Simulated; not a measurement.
# AlAu, mode at q = (0, -0.5, -0.5) of 42.5i cm⁻¹, pattern of space group no. 51: energy from the parent against largest atomic shift, fitted and tested on a withheld row

System: AlAu, mode at q = (0, -0.5, -0.5) of 42.5i cm⁻¹, pattern of space group no. 51, 2 Al and 2 Au in the cell. Cell as run: a = 3.177, b = 4.493, c = 4.493 Å, angles 90.0, 90.0, 90.0°, 4 atoms. From the study “AlAu (Pm-3m): following an unstable mode”.

Method: DFT PBEsol, scalar-relativistic, plane waves, PAW; PAW set soft_1. Settings shared by all rows: cutoff 420 eV, Methfessel-Paxton occupations, smearing width 0.2 eV. Each path keeps the symmetry of its pattern, so a lower phase may lie along a pattern not tried. Spin-orbit coupling is left out, which can matter for the heavy elements here.

The table, with one value held back:

```tsv
largest atomic shift (Å)	energy from the parent (meV/atom)
0	0.00
0.04	-0.58
0.08	-2.14
0.14	-4.60
0.22	?
0.32	25.41
```

**Question.** What energy from the parent should the row at largest atomic shift = 0.22 Å hold? Fit a suitable law to the other rows.

**Law.** Measured from the parent, where it is zero, the energy is expanded in even powers of the amplitude, as for a mode whose two signs are alike. In symbols, E = c2 u² + c4 u⁴ + c6 u⁶, with energy from the parent in meV/atom.

**Fit.** Least squares on 4 rows gives c2 = -383.724, c4 = 7941.21 and c6 = -17291.1.

```tsv
largest atomic shift (Å)	computed	fit	computed − fit
0.04	-0.58	-0.594	0.014
0.08	-2.14	-2.135	-0.005
0.14	-4.60	-4.600	0.000
0.32	25.41	25.410	0.000
```

The quadratic term is negative, so the parent is unstable along this mode; the fit's minimum lies at u = 0.163 Å, 4.91 meV/atom down.

**Prediction.** At largest atomic shift = 0.22 Å the law predicts -1.930 meV/atom. The computed value is -1.95 meV/atom, 0.020 below the prediction. The row lies between fitted rows, so this is an interpolation.

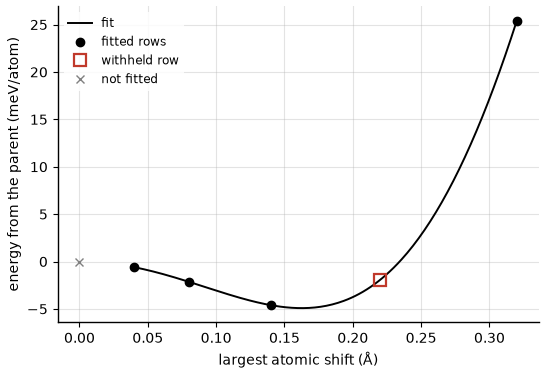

The rows, the fitted law and the withheld row.

Measured cost of this study's runs, whether or not they are used above (PBEsol, AlAu, cutoff 420 eV), all on 4 threads of Intel Xeon 6975P-C (Granite Rapids), shared host:

| run | atoms | k-mesh | q-mesh | runs | wall time |
| --- | --- | --- | --- | --- | --- |
| SCF | 2 | 6×6×6 | – | 1 | 0.27 s |
| cell relaxation | 2 | 14×14×14 | – | 1 | 3 s |
| cell relaxation | 2 | 16×16×16 | – | 1 | 2.8 s |
| DFPT phonons | 2 | 16×16×16 | – | 1 | 7.3 s |
| DFPT phonons | 2 | 16×16×16 | 4×4×4 | 3 | 3.5 to 3.6 min each |
| SCF | 2 | 16×16×16 | – | 2 | 0.79 to 0.83 s each |
| SCF | 4 | 14×10×10 | – | 6 | 2 to 3.9 s each |

[Logs are printed without paths, hosts, clocks, repeated set-up lines and the standing remarks that a program may print on its own settings, such as how far it seeks lower states.]

[Hosts, paths, dates, database ids (printed as entryN), source tags and the programs' standing remarks are cut or masked in the printed files.]
